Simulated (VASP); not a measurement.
## TiSiPb: pressure against volume scale, fitted and tested on a withheld row

System: TiSiPb, 1 Pb, 1 Ti and 1 Si in the cell, space group P-6m2. It takes the structure of a Materials Project entry for SrSiGe (space group 187 there), with some of its atoms replaced by other elements, volume scaled by an estimate. From the study “A VASP study of TiSiPb (PBE + D4): structure first, properties next”.

Method: PBE with D4; plane waves and PAW (Pb_d, Ti_sv, Si); invented cell (VASP 6.6.1). Settings shared by all rows: PAW datasets (Pb_d, Ti_sv, Si), PAW release PBE 64, 6×6×6 k-mesh, ENCUT 400 eV, ISMEAR 1, SIGMA 0.2 eV. Spin-orbit coupling is left out, and with elements this heavy it would split and shift bands near the Fermi level. The k-sampling is coarse for a metal, so the Fermi level, pressures and the shape of the cell carry errors. Modes at Γ alone can't show that the crystal is stable at other wave vectors. All values are for a static lattice at zero temperature.

The table, with one value held back:

```
volume scale  pressure (GPa)
        0.94           5.172
        0.96               ?
        0.98           1.567
           1           0.027
        1.02          -1.352
        1.04          -2.615
        1.06          -3.766
```

**Question.** Choose a law, fit it, and give the withheld pressure (volume scale = 0.96).

**Law.** The bulk modulus is B = −dP/d ln V, and it changes with volume, so the pressure is fitted as a parabola in u = ln(V/1). In symbols, P = c0 + c1 u + c2 u², with pressure in GPa.

**Fit.** Least squares on 6 rows gives c0 = 0.032957, c1 = -73.6976 and c2 = 149.592.

```
volume scale          u  computed      fit  computed − fit
        0.94  -0.061875     5.172   5.1657          0.0063
        0.98  -0.020203     1.567   1.5829         -0.0159
           1          0     0.027   0.0330         -0.0060
        1.02   0.019803    -1.352  -1.3678          0.0158
        1.04   0.039221    -2.615  -2.6274          0.0124
        1.06   0.058269    -3.766  -3.7534         -0.0126
```

At V = 1, where u = 0, the slope gives B = −dP/d ln V = 73.7 GPa. The fit crosses zero pressure at u = 4.5e-4, V = 1.

Shape and fractional positions are held, so this modulus can lie above that of a cell free to relax.

**Prediction.** At volume scale = 0.96, u = -0.040822, so the law predicts 3.2907 GPa. The computed value is 3.274 GPa, 0.0167 below the prediction (0.5 % of it). The row lies between fitted rows, so this is an interpolation. The miss is 1.4 times the rms residual of the fit, 0.0122.

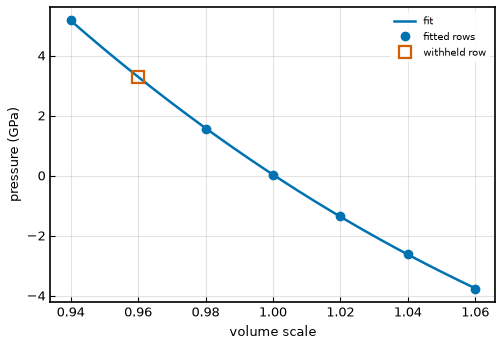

The rows, the fitted law and the withheld row.

Measured cost of this study's runs, whether or not they are used above (VASP, SCF, PBE+D4, TiSiPb, 3 atoms, k-mesh 6×6×6, cutoff 400 eV): 5 runs, 21 to 24 s each, on 1 MPI rank of AMD EPYC 7R43 (Zen 3), shared host.

[Lines on the potential files, build, host, timing and source positions are cut from VASP's logs without a mark.]

[Logs are printed without paths, hosts, clocks, repeated set-up lines and the standing remarks that a program may print on its own settings, such as how far it seeks lower states.]

[Hosts, paths, dates, database ids (printed as entryN), source tags and the programs' standing remarks are cut or masked in the printed files.]

[A measured line is paired with the nearest computed mode of its activity, which favours agreement.]

[In band tables of VASP the shares of atoms and orbitals are scaled to a sum of 1 inside the atoms' spheres.]
